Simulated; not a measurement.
**EuNiGe3: which magnetic order is lowest**

Aim: find out whether EuNiGe3 carries moments, and which collinear order costs least.

Calculated with an electronic-structure code; LDA with U = 7.8 eV on Eu f; plane-wave spin-polarised DFT, collinear, default PAW files, self-consistent single point.

### Step 1. Set-up

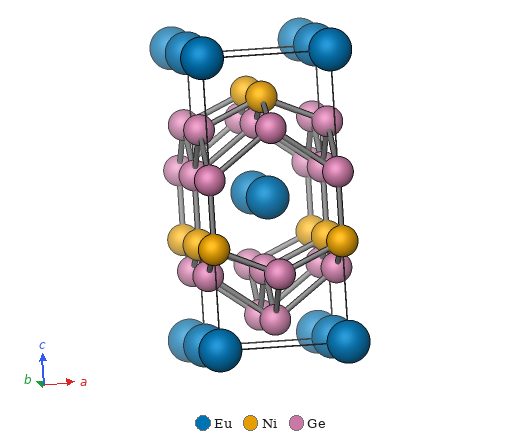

The cell as given, from a free direction (europium blue, nickel orange, germanium pink). 1×2×1 cells are drawn. This picture shows the conventional cell, with its axes. Some periodic images of atoms are drawn too.

As a file:

```cif
data_structure
_symmetry_space_group_name_H-M 'I4mm'
_symmetry_Int_Tables_number 107
_cell_length_a 4.3315
_cell_length_b 4.3315
_cell_length_c 9.8130
_cell_angle_alpha 90.000
_cell_angle_beta 90.000
_cell_angle_gamma 90.000
_cell_volume 184.11
loop_
_atom_site_label
_atom_site_type_symbol
_atom_site_symmetry_multiplicity
_atom_site_Wyckoff_symbol
_atom_site_fract_x
_atom_site_fract_y
_atom_site_fract_z
_atom_site_occupancy
Eu1 Eu 2 a 0.00000 0.00000 0.00163 1
Ni1 Ni 2 a 0.00000 0.00000 0.34594 1
Ge1 Ge 4 b 0.50000 0.00000 0.24737 1
Ge2 Ge 2 a 0.50000 0.50000 0.08318 1
```

### Step 2. Start 1: ferro ++

The density is converged from the given moments; the state reached depends on that start.

All moments start parallel, the simplest order.

input.yaml

```yaml
crystal:
  lattice:
    - [-2.16576158, 2.16576158, 4.90647987]
    - [2.16576158, -2.16576158, 4.90647987]
    - [2.16576158, 2.16576158, -4.90647987]
  atoms:
    - { symbol: Eu, position: [0.00163299, 0.00163299, 0.0], spin: 7.0 }
    - { symbol: Ni, position: [0.34593768, 0.34593768, 0.0], spin: 1.0 }
    - { symbol: Ge, position: [0.24737291, 0.74737291, 0.5] }
    - { symbol: Ge, position: [0.74737291, 0.24737291, 0.5] }
    - { symbol: Ge, position: [0.58318451, 0.58318451, 0.0] }
magnetization:
  spin_polarized: true
kpoints:
  mp_grid: { grid: [12, 12, 12] }
hamiltonian:
  xc: lda
  hubbard: { sites: [{ species: Eu, l: f, u_eff: 7.8 }] }
scf:
  occupations: { method: fermi_dirac, width: 0.1 }
  lower_state_search: "off"
checkpoint:
  write: ground.run
  compress: false
  write_wavefunctions: false
  write_every: 100000
```

Command:

```sh
dft run input.yaml --threads 4 --pin off --max-ram 8192MiB --backend cpu --events-out ev --progress --plain --runs-dir out
```

Numbers of over 12 decimals in the logs are rounded to 6 here.

The program printed:

```text
Eu: projections on atomic orbitals take those of the free atom [Kr 4d10] 4f7 5s2 5p6 5d0 6s2, of charge +0.00 (hamiltonian.pseudopotentials.projection_atoms); the dataset's partial waves leave at most 1.0e-3 of an orbital's norm unspanned inside its sphere
Ni: projections on atomic orbitals take those of the free atom [Ne] 3s2 3p6 3d8 4s2, of charge +0.00 (hamiltonian.pseudopotentials.projection_atoms); the dataset's partial waves leave at most 1.6e-6 of an orbital's norm unspanned inside its sphere
Ge: projections on atomic orbitals take those of the free atom [Ar] 3d10 4s2 4p2, of charge +0.00 (hamiltonian.pseudopotentials.projection_atoms); the dataset's partial waves leave at most 1.2e-6 of an orbital's norm unspanned inside its sphere
Engine: dft, aarch64-unknown-linux-gnu
Pseudopotentials: kind: paw
Pseudopotential: Eu, paw, valence charge 17, recommended cutoff 420 eV (normal), Eu.paw
Pseudopotential: Ni, paw, valence charge 18, recommended cutoff 420 eV (normal), Ni.paw
Pseudopotential: Ge, paw, valence charge 14, recommended cutoff 420 eV (normal), Ge.paw
Functional definition: SPW92
  exchange = slater_x
  correlation = pw_c
Crystal: 5 atoms, lattice volume = 92.056 Å³
Basis set: ecut = 420 eV, 1761 PW (Γ)
Bands: 51, of which v1, the nominal top of the filled ones, is band 39 counted from 1 (38 counted from 0)
Symmetry: 8 space group operations
Space group: I4mm (ITA 107), of the structure as read, at distance tolerance 4.5e-5 Å
Magnetic group: BNS 107.227 (UNI 887), of the structure as read, at distance tolerance 4.5e-5 Å
k-points: 163 of 1728 (time reversal used)
Non-local potential: Eu, projectors of the file, l = 0: 3, l = 1: 2, l = 2: 2, l = 3: 3
Non-local potential: Ni, projectors of the file, l = 0: 3, l = 1: 2, l = 2: 3, l = 3: 1
Non-local potential: Ge, projectors of the file, l = 0: 2, l = 1: 2, l = 2: 3, l = 3: 1
PAW form: soft (Blöchl's): semilocal exchange-correlation on the pseudo side does not see the compensation charge
PAW frozen core: Eu, regenerated for the run's functional, and the local potential with it (the file was generated under x = pbe(κ = 0.804, μ = 0.219515), c = pbe(β = 0.066725))
PAW frozen core: Ni, regenerated for the run's functional, and the local potential with it (the file was generated under x = pbe(κ = 0.804, μ = 0.219515), c = pbe(β = 0.066725))
PAW frozen core: Ge, regenerated for the run's functional, and the local potential with it (the file was generated under x = pbe(κ = 0.804, μ = 0.219515), c = pbe(β = 0.066725))
PAW one-centre angular grid: Eu, 590 points (default); XC on 64 Gauss nodes
PAW one-centre angular grid: Ni, 590 points (default); XC on 64 Gauss nodes
PAW one-centre angular grid: Ge, 590 points (default); XC on 64 Gauss nodes
Initial density: superposition of atomic densities (chi_scale 0.1, normalization cell)
Starting moments: Σ|m| = 8 μB on 2 of 5 sites
Initial wavefunctions: pseudopotential atomic-orbital guess
Functional: x = slater, c = lda
SCF iter   1: F=—  HF=-26988.214671 eV  |F-HF|=—  |Δ(HF+E_count)|=         —  Δρ=2.13e-1 (↑2.13e-1 ↓1.83e-1)  dr2=1.15e1  dr2_m=3.07e1  M=7.299 μB ∫|m|=7.440 μB  β_m=0.30  ethr=3.10e-3  ⟨swp⟩=6.6  Hψ=56670  notcnv=0  defer=1
preconditioner: auto → Kerker (q_TF=auto, 2.648 Å⁻¹)  [metal: Δε(μ)=0.004 eV  Ē_g=18.529 eV  σ=0.100 eV  W_gap=0.01  n_scr=32 (ndim 8)  ℏωp=31.7 eV  f_vac=0.000  D(μ)=1.50/eV (n_scr^D=10)]
spin=Collinear: Kerker preconditioning applied to the charge; magnetization (m = ρ↑ − ρ↓) channel mixes plain (no charge-response kernel on spin).
SCF iter   2: F=—  HF=-26988.309384 eV  |F-HF|=—  |Δ(HF+E_count)|=   9.47e-2  Δρ=1.51e-1 (↑1.51e-1 ↓1.15e-1)  dr2=2.08e0  dr2_m=1.45e1  M=7.275 μB ∫|m|=7.435 μB  β_m=0.30  ethr=3.10e-3  ⟨swp⟩=3.0  Hψ=36511  notcnv=0  defer=1422
SCF iter   3: F=—  HF=-26988.628482 eV  |F-HF|=—  |Δ(HF+E_count)|=   3.19e-1  Δρ=1.00e-1 (↑1.00e-1 ↓8.85e-2)  dr2=2.21e0  dr2_m=7.20e0  M=7.178 μB ∫|m|=7.323 μB  β_m=0.30  ethr=2.70e-3  ⟨swp⟩=2.4  Hψ=28176  notcnv=0  defer=1304
SCF iter   4: F=—  HF=-26988.552656 eV  |F-HF|=—  |Δ(HF+E_count)|=   7.58e-2  Δρ=6.22e-2 (↑5.97e-2 ↓6.22e-2)  dr2=2.08e-1  dr2_m=3.05e0  M=7.125 μB ∫|m|=7.278 μB  β_m=0.30  ethr=2.70e-3  ⟨swp⟩=3.2  Hψ=26325  notcnv=0  defer=1307
SCF iter   5: F=—  HF=-26988.697090 eV  |F-HF|=—  |Δ(HF+E_count)|=   1.44e-1  Δρ=5.09e-2 (↑5.09e-2 ↓4.68e-2)  dr2=2.59e-1  dr2_m=1.96e0  M=7.115 μB ∫|m|=7.256 μB  β_m=0.30  ethr=2.70e-4  ⟨swp⟩=2.4  Hψ=34530  notcnv=0  defer=1243
SCF iter   6: F=—  HF=-26988.710212 eV  |F-HF|=—  |Δ(HF+E_count)|=   1.31e-2  Δρ=3.20e-2 (↑3.20e-2 ↓3.19e-2)  dr2=1.34e-1  dr2_m=8.28e-1  M=7.077 μB ∫|m|=7.222 μB  β_m=0.30  ethr=2.70e-4  ⟨swp⟩=2.9  Hψ=30556  notcnv=0  defer=1243
SCF iter   7: F=—  HF=-26988.744202 eV  |F-HF|=—  |Δ(HF+E_count)|=   3.40e-2  Δρ=2.54e-2 (↑2.26e-2 ↓2.54e-2)  dr2=7.30e-2  dr2_m=4.68e-1  M=7.052 μB ∫|m|=7.194 μB  β_m=0.30  ethr=1.74e-4  ⟨swp⟩=2.5  Hψ=29131  notcnv=0  defer=1150
SCF iter   8: F=—  HF=-26988.756281 eV  |F-HF|=—  |Δ(HF+E_count)|=   1.21e-2  Δρ=1.71e-2 (↑1.63e-2 ↓1.71e-2)  dr2=3.43e-3  dr2_m=2.35e-1  M=7.037 μB ∫|m|=7.178 μB  β_m=0.30  ethr=9.47e-5  ⟨swp⟩=2.1  Hψ=18470  notcnv=0  defer=1150
Mixer restart at iter 8: flushing history
spin-set hold released at iteration 8 (site moments contracting): the magnetisation degrees of freedom join the quasi-Newton model from the next iteration; the mixer history was flushed
SCF iter   9: F=—  HF=-26988.766148 eV  |F-HF|=—  |Δ(HF+E_count)|=   9.87e-3  Δρ=1.22e-2 (↑1.21e-2 ↓1.22e-2)  dr2=5.26e-4  dr2_m=1.24e-1  M=7.026 μB ∫|m|=7.166 μB  β_m=0.65  ethr=4.46e-6  ⟨swp⟩=2.0  Hψ=22352  notcnv=0  defer=1150
SCF iter  10: F=—  HF=-26988.783140 eV  |F-HF|=—  |Δ(HF+E_count)|=   1.70e-2  Δρ=5.89e-3 (↑3.78e-3 ↓5.89e-3)  dr2=6.30e-2  dr2_m=1.23e-3  M=6.991 μB ∫|m|=7.146 μB  β_m=0.48  ethr=6.83e-7  ⟨swp⟩=2.7  Hψ=33736  notcnv=0  defer=1150
SCF iter  11: F=—  HF=-26988.777478 eV  |F-HF|=—  |Δ(HF+E_count)|=   5.66e-3  Δρ=1.77e-3 (↑1.77e-3 ↓7.53e-4)  dr2=7.89e-4  dr2_m=1.28e-3  M=6.993 μB ∫|m|=7.149 μB  β_m=0.74  ethr=6.83e-7  ⟨swp⟩=3.1  Hψ=33452  notcnv=0  defer=1150
SCF iter  12: F=—  HF=-26988.777610 eV  |F-HF|=—  |Δ(HF+E_count)|=   1.32e-4  Δρ=6.49e-4 (↑6.49e-4 ↓5.51e-4)  dr2=8.56e-5  dr2_m=2.80e-4  M=6.990 μB ∫|m|=7.154 μB  β_m=0.87  ethr=6.83e-7  ⟨swp⟩=2.1  Hψ=26763  notcnv=0  defer=1118
SCF iter  13: F=—  HF=-26988.777728 eV  |F-HF|=—  |Δ(HF+E_count)|=   1.19e-4  Δρ=6.75e-4 (↑6.75e-4 ↓2.75e-4)  dr2=5.09e-4  dr2_m=6.45e-5  M=6.986 μB ∫|m|=7.157 μB  β_m=0.67  ethr=1.11e-7  ⟨swp⟩=2.5  Hψ=28456  notcnv=0  defer=1118
SCF iter  14: F=—  HF=-26988.777597 eV  |F-HF|=—  |Δ(HF+E_count)|=   1.31e-4  Δρ=8.79e-5 (↑8.79e-5 ↓6.57e-5)  dr2=1.81e-5  dr2_m=1.83e-7  M=6.987 μB ∫|m|=7.159 μB  β_m=0.69  ethr=1.11e-7  ⟨swp⟩=2.0  Hψ=27532  notcnv=0  defer=1118
SCF iter  15: F=—  HF=-26988.777596 eV  |F-HF|=—  |Δ(HF+E_count)|=   9.20e-7  Δρ=3.80e-5 (↑3.65e-5 ↓3.80e-5)  dr2=3.70e-6  dr2_m=1.10e-8  M=6.987 μB ∫|m|=7.159 μB  β_m=0.85  ethr=2.35e-8  ⟨swp⟩=2.0  Hψ=20351  notcnv=0  defer=1118
SCF iter  16: F=—  HF=-26988.777597 eV  |F-HF|=—  |Δ(HF+E_count)|=   6.82e-8  Δρ=3.10e-5 (↑2.99e-5 ↓3.10e-5)  dr2=2.63e-6  dr2_m=7.11e-10  M=6.987 μB ∫|m|=7.159 μB  β_m=0.77  ethr=4.81e-9  ⟨swp⟩=1.3  Hψ=16003  notcnv=0  defer=1118
SCF iter  17: F=-26988.777596 eV  HF=-26988.777596 eV  |F-HF|=1.01e-8  |Δ(HF+E_count)|=   2.53e-7  Δρ=1.87e-6 (↑1.11e-6 ↓1.87e-6)  dr2=1.04e-8  dr2_m=2.67e-10  M=6.987 μB ∫|m|=7.159 μB  ethr=1.30e-10  ⟨swp⟩=11.1  Hψ=72813  notcnv=0
SCF 1 converged in 17 iterations: F = -26988.777596 eV  dr2 = 1.04e-8
  greatest PAW one-centre occupation: 1.002 electrons in one spin orbital (limit 2), on the Ni atom at site 1 (counted from 0), in its partial waves of l = 1
SCF converged after 17 iterations
Magnetization: 6.9866 μB (41.9933 up, 35.0067 down)
Absolute magnetization: 7.1581 μB (∫|ρ↑−ρ↓|, with the PAW one-centre terms)
Spin contamination: 0.1023 ħ² per cell (⟨S²⟩ above its minimum at these occupations)
Per-site moments (μB) at R_I (Å): [(6.895530, 1.305839), (-0.028534, 0.960339), (-0.010813, 0.978419), (-0.010813, 0.978419), (-0.00904237, 0.960339)]
Free energy (F): -26988.777596 eV
Harris-Foulkes:  -26988.777596 eV  (|F-HF|=1.01e-8)
Internal energy: -26988.720795 eV  (E = F + TS)
E sigma→0 (E₀):  -26988.749196 eV
Entropy (-TS):   -0.056801 eV (-11.360 meV/atom)
Fermi energy:    12.866455 eV
--- Per-component energies (eV) ---
  E_band       = -630.562960
  E_kinetic    = 975.884711
  E_local      = -12617.808830  (includes V_loc(G=0)·N_el)
  E_nonlocal   = 2385.952777
  E_hartree    = 5434.122101
  E_xc         = -488.954220
  E_vxc        = -511.322740  (∫ρ·V_xc dr)
  E_hubbard    = 0.213253  (on-site DFT+U / exact-exchange correction)
  E_vhub       = -26.766838  (the Hubbard potential's part of the band-sum identity)
  E_paw        = -13577.154195  (= ΣΔE_a)
  E_vpaw       = -1704.742124  (= ΣTr[D̂ρ^β])
  E_aug_tail   = 0.001311  (compensation charges beyond the density's cutoff)
  E_ewald      = -9108.271691
  E_core_change = 7.293988  (= ΣΔE_core)
  E_smearing   = -0.056801  (= −TS)
  E_closure    = -0.000000  (closes the sum)
  Σ components = -26988.777596   (vs F -26988.777596, Δ=0.00e0)
Occupation matrices written to <dir>
```

It took 82 s on 4 threads of Arm Neoverse V2, shared host; peak memory 1.4 GiB; 5.3 min of CPU time.

Site moment by atom:

| atom | site moment (μB) |
| --- | --- |
| Eu1 | 6.90 |
| Ni2 | -0.03 |
| Ge3 | -0.01 |
| Ge4 | -0.01 |
| Ge5 | -0.01 |

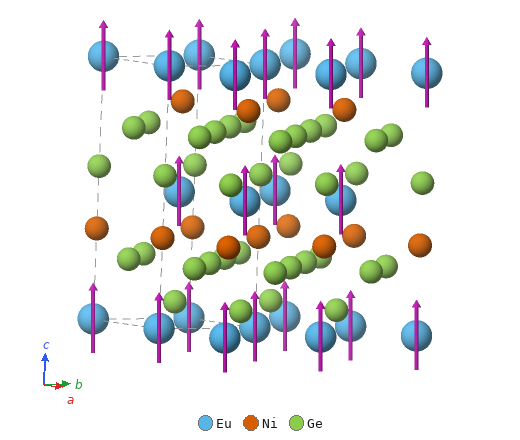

Site moment as arrows, the longest 6.90 μB. Up and down stand for the sign. Arrows give size and sign along the axis of quantisation, drawn up and down the page. 2×2×1 conventional cells are drawn. Some periodic images of atoms are drawn too.

The run ends ferromagnetic, with moments up to 6.90 μB; some typed moments fell under 0.15 μB.

### Step 3. Order 2, typed as antiferro q=(0,0,1/2) +−+−

Wavevectors q are in fractions of the reciprocal vectors of the first cell as typed.

Now an order with opposed moments, at the same cutoff and smearing.

This order needs a doubled cell of 10 atoms.

input.yaml, the sections that differ from step 2:

```yaml
crystal:
  lattice:
    - [-2.16576158, 2.16576158, 4.90647987]
    - [2.16576158, -2.16576158, 4.90647987]
    - [4.33152316, 4.33152316, -9.81295974]
  atoms:
    - { symbol: Eu, position: [0.00163299, 0.00163299, 0.0], spin: 7.0 }
    - { symbol: Eu, position: [0.00163299, 0.00163299, 0.5], spin: -7.0 }
    - { symbol: Ni, position: [0.34593768, 0.34593768, 0.0], spin: 1.0 }
    - { symbol: Ni, position: [0.34593768, 0.34593768, 0.5], spin: -1.0 }
    - { symbol: Ge, position: [0.24737291, 0.74737291, 0.25] }
    - { symbol: Ge, position: [0.24737291, 0.74737291, 0.75] }
    - { symbol: Ge, position: [0.74737291, 0.24737291, 0.25] }
    - { symbol: Ge, position: [0.74737291, 0.24737291, 0.75] }
    - { symbol: Ge, position: [0.58318451, 0.58318451, 0.0] }
    - { symbol: Ge, position: [0.58318451, 0.58318451, 0.5] }
kpoints:
  mp_grid: { grid: [12, 12, 6] }
output:
  write_density: true
  write_potential: true
  elf: true
  volumetric_format: npy
# magnetization, hamiltonian, scf, checkpoint: as in step 2
```

The program printed:

```text
[...]
Crystal: 10 atoms, lattice volume = 184.112 Å³
Basis set: ecut = 420 eV, 3591 PW (Γ)
Bands: 102, of which v1, the nominal top of the filled ones, is band 77 counted from 1 (76 counted from 0)
Symmetry: 4 space group operations
[...]
k-points: 154 of 864 (time reversal used)
[...]
Starting moments: Σ|m| = 16 μB on 4 of 10 sites
Starting magnetic order: antiferromagnet; a translation exchanges its spin sublattices: spin-degenerate at every k-point
[...]
SCF iter   1: F=—  HF=-53976.568961 eV  |F-HF|=—  |Δ(HF+E_count)|=         —  Δρ=1.98e-1 (↑1.98e-1 ↓1.98e-1)  dr2=2.28e1  dr2_m=6.13e1  M=0.000 μB ∫|m|=14.968 μB  β_m=0.30  ethr=3.10e-3  ⟨swp⟩=5.7  Hψ=54447  notcnv=0  defer=221
[...]
SCF iter  17: F=-53977.554941 eV  HF=-53977.554941 eV  |F-HF|=1.19e-8  |Δ(HF+E_count)|=   5.08e-7  Δρ=1.10e-6 (↑1.10e-6 ↓1.10e-6)  dr2=1.79e-8  dr2_m=2.50e-10  M=0.000 μB ∫|m|=14.268 μB  ethr=6.49e-11  ⟨swp⟩=13.2  Hψ=85802  notcnv=0
SCF 1 converged in 17 iterations: F = -53977.554941 eV  dr2 = 1.79e-8
[...]
SCF converged after 17 iterations
Magnetization: 0.0000 μB (77.0000 up, 77.0000 down)
Absolute magnetization: 14.2756 μB (∫|ρ↑−ρ↓|, with the PAW one-centre terms)
[...]
Per-site moments (μB) at R_I (Å): [(6.900417, 1.305839), (-6.900417, 1.305839), (-0.00668395, 0.960339), (0.00668395, 0.960339), (-3.6592831406398293e-16, 0.978419), (3.1132466206237157e-16, 0.978419), (8.666074319878164e-17, 0.978419), (-4.249819382332124e-16, 0.978419), (0.000545417, 0.960339), (-0.000545417, 0.960339)]
Free energy (F): -53977.554941 eV
[...]
Internal energy: -53977.441379 eV  (E = F + TS)
E sigma→0 (E₀):  -53977.498160 eV
Entropy (-TS):   -0.113562 eV (-11.356 meV/atom)
Fermi energy:    12.867864 eV
[...]
--- Band table (eV; the first three rows and the last of 308) ---
  k-point 0 ↑: bands = [... 73 lower, 11.2646, 11.3866, 11.3880, 13.1837, 13.3346, 13.3371, 14.2729, 14.9525, ... 21 higher]
  k-point 1 ↑: bands = [... 73 lower, 11.3138, 11.4731, 11.4872, 12.5504, 12.5821, 14.1949, 14.5059, 14.7355, ... 21 higher]
  k-point 2 ↑: bands = [... 73 lower, 11.4355, 11.5404, 11.5438, 11.6084, 12.5653, 14.1461, 14.8781, 15.2597, ... 21 higher]
  k-point 153 ↓: bands = [... 73 lower, 11.9274, 12.1261, 12.4937, 12.6540, 13.6083, 13.6452, 14.3916, 14.5086, ... 21 higher]
Occupation matrices written to <dir>
```

Run time: 2.9 min. Hardware: 4 threads; peak memory 3.9 GiB; 11 min of CPU time.

Site moment by atom:

| atom | site moment (μB) |
| --- | --- |
| Eu1 | 6.90 |
| Eu2 | -6.90 |
| Ni3 | -0.01 |
| Ni4 | 0.01 |
| Ge5 | 0.00 |
| Ge6 | 0.00 |
| Ge7 | 0.00 |
| Ge8 | 0.00 |
| Ge9 | 0.00 |
| Ge10 | 0.00 |

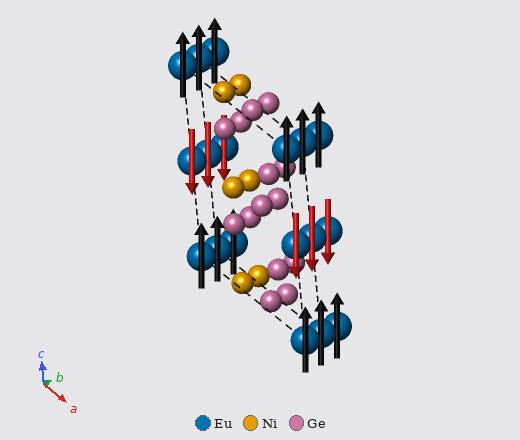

Site moment as arrows, the longest 6.90 μB. Up and down stand for the sign. Arrows give size and sign along the axis of quantisation, drawn up and down the page. The two directions have two colours. 1×2×1 cells are drawn. Some periodic images of atoms are drawn too.

The run ends antiferromagnetic, with moments up to 6.90 μB; some typed moments fell under 0.15 μB.

(Continued in part 2 of 2.)

[Logs and program files are shortened in this print: banners, set-up blocks, solver, clock and traceback lines can be left out without a mark of their own.]

[Logs are printed without paths, hosts, clocks, repeated set-up lines and the standing remarks that a program may print on its own settings, such as how far it seeks lower states.]

[Hosts, paths, dates, database ids (printed as entryN), source tags and the programs' standing remarks are cut or masked in the printed files.]

[Where a cell is said to come from a database of computed structures, the database is the Materials Project.]
